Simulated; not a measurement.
Consider LiMg$_{3}$H (slab).

```xyz
10
Lattice="4.8660 0.0000 0.0000 0.0000 4.8660 0.0000 0.0000 0.0000 23.2191" Properties=species:S:1:pos:R:3 pbc="T T T"
Mg    2.4330    0.0000    4.0000
Mg    0.0000    2.4330    4.0000
Li    0.0000    0.0000    5.7205
Mg    2.4330    2.4330    5.7205
Mg    0.0000    2.4330    7.4573
Mg    2.4330    0.0000    7.4573
Li    2.4330    2.4330    9.2192
Mg    0.0000    0.0000    9.1864
H     1.2165    3.2745   12.8191
H     1.2165    4.0245   12.8191
```

Not relaxed (largest force 0.6 eV/Å).

The calculation used an electronic-structure code, DFT LDA, scalar-relativistic, plane waves, PAW.

What will maps of the valence pseudo-density and electron localisation function show?

H–H (0.75 Å): ρ is about 1.7 e/Å³ halfway; the ELF peaks at about 1 between the atoms.

Does the calculation make it a metal, or give it a gap?

It is metallic or semimetallic at this level of theory: no gap opens.

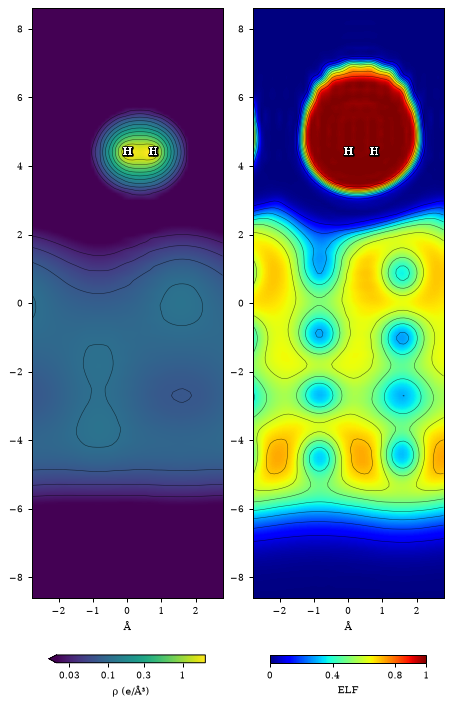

Computed valence pseudo-density and electron localisation function on the (100) plane of the calculation cell, a cut from vacuum to vacuum, in this order. 

The density is the valence pseudo-density of a PAW calculation; it isn't the true density close to the nuclei.

Run time: the LDA single point behind this (10 atoms in its input) took 56 s of wall time on one thread of Arm Neoverse V1, with a peak memory of 0.67 GiB. Launch command: `dft run input.yaml --threads 1 --pin off --max-ram 3072MiB --backend cpu --events-out ev --progress --plain --runs-dir out`. The host was shared, and the program was a development build.
